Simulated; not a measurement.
# Neighbours in NaAg₂, shell by shell

NaAg₂, cubic, space group Fd3̄m (No. 227), with a = 7.920 Å. Cell and atoms were relaxed with r²SCAN.

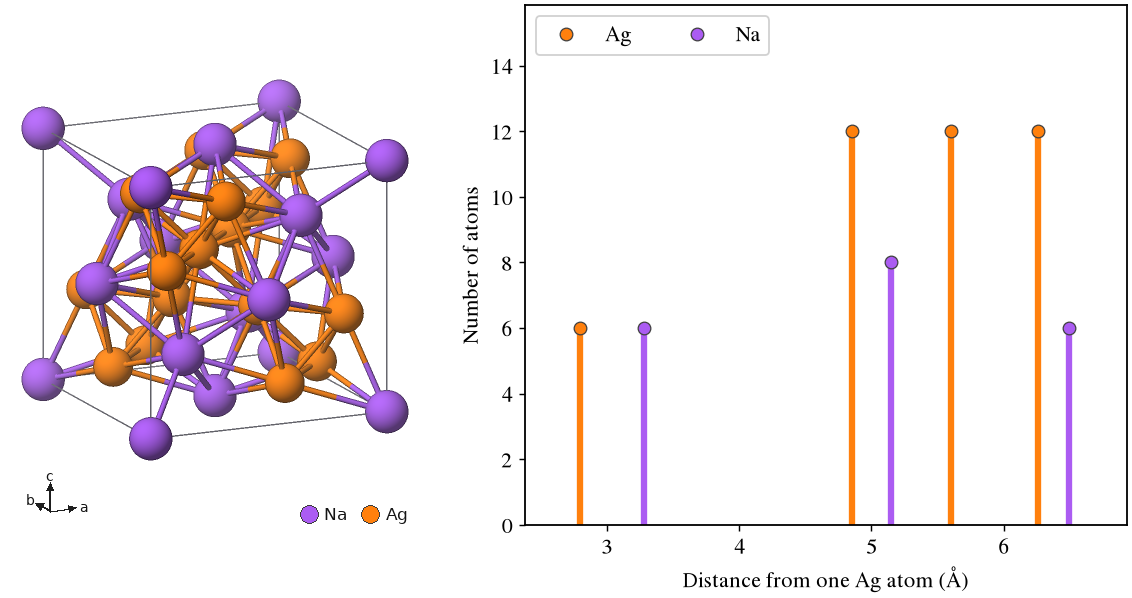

Counting outward from one Ag, the atoms come in shells: 6 Ag at 2.80 Å, 6 Na at 3.28 Å, 12 Ag at 4.85 Å and 8 Na at 5.14 Å. These are the distances at which a pair distribution function of the crystal peaks. The nearest atoms are Ag themselves.

| distance (Å) | element | atoms |
| --- | --- | --- |
| 2.800 | Ag | 6 |
| 3.284 | Na | 6 |
| 4.850 | Ag | 12 |
| 5.144 | Na | 8 |
| 5.600 | Ag | 12 |
| 6.261 | Ag | 12 |
| 6.492 | Na | 6 |

Whether NaAg₂ takes this structure at room conditions isn't tested here.

Run time: 2.8 min on 1 thread of Arm Neoverse N1, shared host (cell relaxation, r2SCAN, NaAg2, 6 atoms, k-mesh 9×9×9, cutoff 500 eV).
